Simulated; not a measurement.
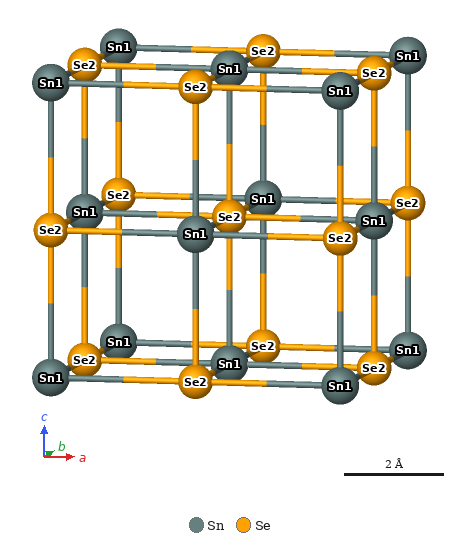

The structure as given in the input (ball-and-stick view of the cell 4 times as large as that of the calculation, set on its symmetry axes, seen slightly off an axis; atoms are numbered from 1 in the order of the input). Near neighbours in the crystal (not all of them lie inside the picture): Sn has 6 Se at 3.01 Å; Se has 6 Sn at 3.01 Å.

# Single-point calculation of SnSe

The run: single-point calculation of SnSe (2 atoms in the cell). Method and program: DFT PBEsol, scalar-relativistic, plane waves, PAW, no spin polarisation.

The structure derives from a Materials Project entry. Figures and captions count atoms from 1; the log counts them from 0 in places.

## Input file
```yaml
crystal:
  lattice:
    - [0.0, 3.0104337128, 3.0104337128]
    - [3.0104337128, 0.0, 3.0104337128]
    - [3.0104337128, 3.0104337128, 0.0]
  atoms:
    - { symbol: Sn, position: [0.0, 0.0, 0.0] }
    - { symbol: Se, position: [0.5, 0.5, 0.5] }
basis:
  ecutwfc: 420
kpoints:
  mp_grid: { grid: [6, 6, 6] }
hamiltonian:
  xc: pbesol
scf:
  occupations: { method: gaussian, width: 0.1 }
output:
  forces: true
  stress: true
  eigenvalues: true
```

Run on 1 thread of Intel Xeon @ 2.70GHz, 189 GiB of memory available, shared host.

Launched with:
```bash
dft run input.yaml --threads 1 --pin off --max-ram 2560MiB --backend cpu --events-out ev --progress --plain --runs-dir out
```

## The program's output
```
Engine: dft, x86_64-unknown-linux-gnu
Pseudopotentials: kind: paw
Pseudopotential: Sn, paw, valence charge 14, recommended cutoff 420 eV (normal), Sn.paw
Pseudopotential: Se, paw, valence charge 16, recommended cutoff 420 eV (normal), Se.paw
Functional definition: PBEsol
  exchange = pbesol_x
  correlation = pbesol_c
Crystal: 2 atoms, lattice volume = 54.565 Å³
Basis set: ecut = 420 eV, 1067 PW (Γ), exchange–correlation on 60×60×60 points (8 copies of the dense FFT grid, shifted against one another)
Bands: 19, of which v1, the nominal top of the filled ones, is band 15 counted from 1 (14 counted from 0)
Symmetry: 48 space group operations
Space group: Fm-3m (ITA 225), of the structure as read, at distance tolerance 3.8e-5 Å
k-points: 16 of 216
Non-local potential: Sn, projectors of the file, l = 0: 2, l = 1: 2, l = 2: 2, l = 3: 2
Non-local potential: Se, projectors of the file, l = 0: 2, l = 1: 2, l = 2: 3, l = 3: 1
PAW form: soft (Blöchl's): semilocal exchange-correlation on the pseudo side does not see the compensation charge
PAW frozen core: Sn, regenerated for the run's functional, and the local potential with it (the file was generated under x = pbe(κ = 0.804, μ = 0.2195149727645171), c = pbe(β = 0.06672455060314922))
PAW frozen core: Se, regenerated for the run's functional, and the local potential with it (the file was generated under x = pbe(κ = 0.804, μ = 0.2195149727645171), c = pbe(β = 0.06672455060314922))
PAW one-centre angular grid: Sn, 590 points (default); XC on 64 Gauss nodes
PAW one-centre angular grid: Se, 590 points (default); XC on 64 Gauss nodes
Initial density: superposition of atomic densities (neutral atoms: chi_scale 0, normalization atom), corrected by the library's trained network
Initial wavefunctions: pseudopotential atomic-orbital guess
Functional: x = pbesol(κ = 0.804, μ = 0.12345679012345678), c = pbesol(β = 0.046)
SCF iter   1: F=—  HF=-11374.873065 eV  |F-HF|=—  |Δ(HF+E_count)|=         —  Δρ=3.09e-3  dr2=9.21e-3  ethr=1.77e-3  ⟨swp⟩=5.8  Hψ=1440  notcnv=0
preconditioner: auto → none  [insulator: Δε(μ)=0.673 eV  Ē_g=17.288 eV  σ=0.100 eV  W_gap=1.00  n_scr=14 (ndim 8)  ℏωp=22.5 eV  f_vac=0.016  D(μ)=0.00/eV (n_scr^D=0)  ε∞_Penn≈2.7]
SCF iter   2: F=—  HF=-11374.868927 eV  |F-HF|=—  |Δ(HF+E_count)|=   4.14e-3  Δρ=1.18e-3  dr2=8.83e-4  ethr=3.07e-5  ⟨swp⟩=2.0  Hψ=537  notcnv=0
SCF iter   3: F=—  HF=-11374.868639 eV  |F-HF|=—  |Δ(HF+E_count)|=   2.87e-4  Δρ=4.05e-4  dr2=9.44e-5  ethr=2.94e-6  ⟨swp⟩=2.2  Hψ=519  notcnv=0
SCF iter   4: F=—  HF=-11374.868641 eV  |F-HF|=—  |Δ(HF+E_count)|=   1.47e-6  Δρ=1.71e-4  dr2=1.13e-5  ethr=3.15e-7  ⟨swp⟩=1.9  Hψ=435  notcnv=0
SCF iter   5: F=—  HF=-11374.868645 eV  |F-HF|=—  |Δ(HF+E_count)|=   4.25e-6  Δρ=2.62e-5  dr2=3.07e-7  ethr=3.77e-8  ⟨swp⟩=2.2  Hψ=492  notcnv=0
SCF iter   6: F=-11374.868645 eV  HF=-11374.868645 eV  |F-HF|=3.96e-8  |Δ(HF+E_count)|=   2.17e-7  Δρ=5.24e-6  dr2=1.02e-8  ethr=3.33e-10  ⟨swp⟩=5.6  Hψ=1428  notcnv=0
SCF 1 converged in 6 iterations: F = -11374.868645 eV  dr2 = 1.02e-8
  greatest PAW one-centre occupation: 1.000 electrons in one spin orbital (limit 2), on the Se atom at site 1 (counted from 0), in its partial waves of l = 2
```

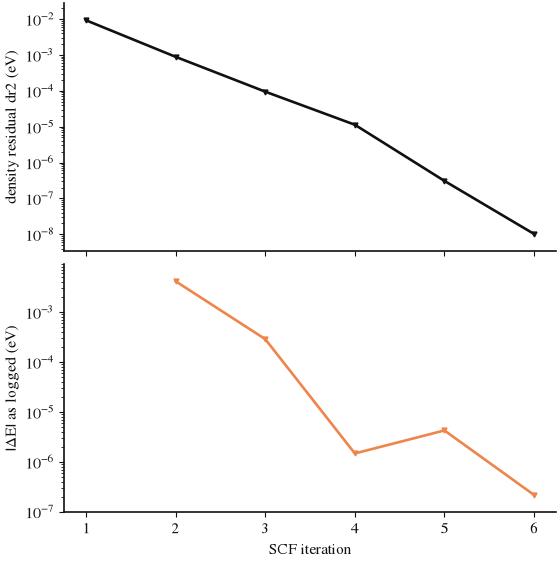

Convergence of the self-consistent field: density residual dr2 and size of the energy change against the SCF iteration. The residual falls at every step.

```
SCF converged after 6 iterations
Free energy (F): -11374.868645 eV
Harris-Foulkes:  -11374.868645 eV  (|F-HF|=3.96e-8)
Internal energy: -11374.868645 eV  (E = F + TS)
E sigma→0 (E₀):  -11374.868645 eV
Entropy (-TS):   -0.000000 eV (-0.000 meV/atom)
Fermi energy:    9.154680 eV
--- Per-component energies (eV) ---
  E_band       = -481.280710
  E_kinetic    = 302.997152
  E_local      = -3328.090779  (includes V_loc(G=0)·N_el)
  E_nonlocal   = -623.552506
  E_hartree    = 1746.978473
  E_xc         = -483.028927
  E_vxc        = -195.186795  (∫ρ·V_xc dr)
  E_paw        = -5929.519981  (= ΣΔE_a)
  E_vpaw       = -131.411588  (= ΣTr[D̂ρ^β])
  E_aug_tail   = -0.000578  (compensation charges beyond the density's cutoff)
  E_ewald      = -3061.944789
  E_core_change = 1.293290  (= ΣΔE_core)
  E_smearing   = -0.000000  (= −TS)
  E_closure    = -0.000000  (closes the sum)
  Σ components = -11374.868645   (vs F -11374.868645, Δ=0.00e0)
--- Forces (eV/Å), atoms counted from 1 ---
  atom   1  Sn    -0.00000000     0.00000000    -0.00000000
  atom   2  Se     0.00000000     0.00000000    -0.00000000
  max |Σ_I F_I| component: 1.74e-29 eV/Å
--- Stress (GPa, compression-positive) ---
       -2.281990       0.000000      -0.000000
       -0.000000      -2.281990       0.000000
        0.000000       0.000000      -2.281990
  P = ⅓ Tr σ = -2.2820 GPa (-22.820 kbar)
--- Band table (eV; the first three rows and the last of 16) ---
  k-point 0: bands = ["-38.8345", "-38.8345", "-38.8328", "-38.8328", "-38.8328", "-12.5963", "-12.5963", "-12.5962", "-12.5962", "-12.5962", "-4.9704", "3.8026", "6.7290", "6.7290", "6.7290", "13.2048", "13.2048", "13.2048", "14.7294"]
  k-point 1: bands = ["-38.8345", "-38.8345", "-38.8328", "-38.8328", "-38.8328", "-12.5983", "-12.5983", "-12.5956", "-12.5930", "-12.5930", "-4.7798", "2.8886", "6.7643", "6.7643", "7.4244", "11.8701", "12.0866", "12.0866", "14.7084"]
  k-point 2: bands = ["-38.8345", "-38.8345", "-38.8328", "-38.8328", "-38.8328", "-12.6025", "-12.6025", "-12.5944", "-12.5864", "-12.5864", "-4.3238", "1.4942", "6.8808", "6.8808", "8.3120", "10.2955", "10.7027", "10.7027", "15.5683"]
  k-point 15: bands = ["-38.8345", "-38.8345", "-38.8328", "-38.8327", "-38.8327", "-12.6189", "-12.5969", "-12.5932", "-12.5847", "-12.5784", "-3.7383", "2.1530", "3.7794", "4.6717", "7.1485", "11.5186", "12.8506", "14.2497", "14.9845"]
```

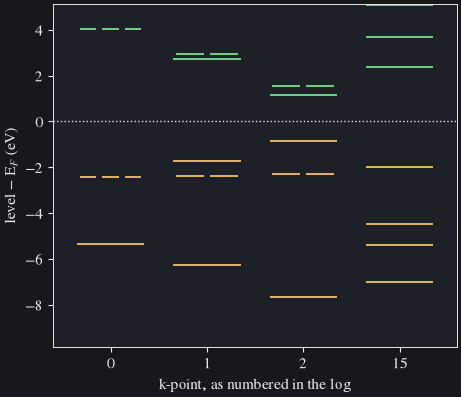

Kohn–Sham levels near the Fermi level (dotted) at the few k-points that the log prints; levels within 0.02 eV of each other stand side by side. Among these points the highest filled and lowest empty levels are 1.98 eV apart; the gap on the full mesh, 0.64 eV, has an edge at a point that isn't printed.

## Key numbers

```tsv
quantity	value
outcome	converged
space group (tolerance 0.01 Å)	Fm-3m (225)
electrons treated	30
free energy	−11374.8686 eV
Fermi energy	9.155 eV
gap on the k-point mesh	0.64 eV
pressure	−2.28 GPa
largest force (length of the vector)	under 0.001 eV/Å
wall time	1.2 s
peak memory	0.34 GiB
```
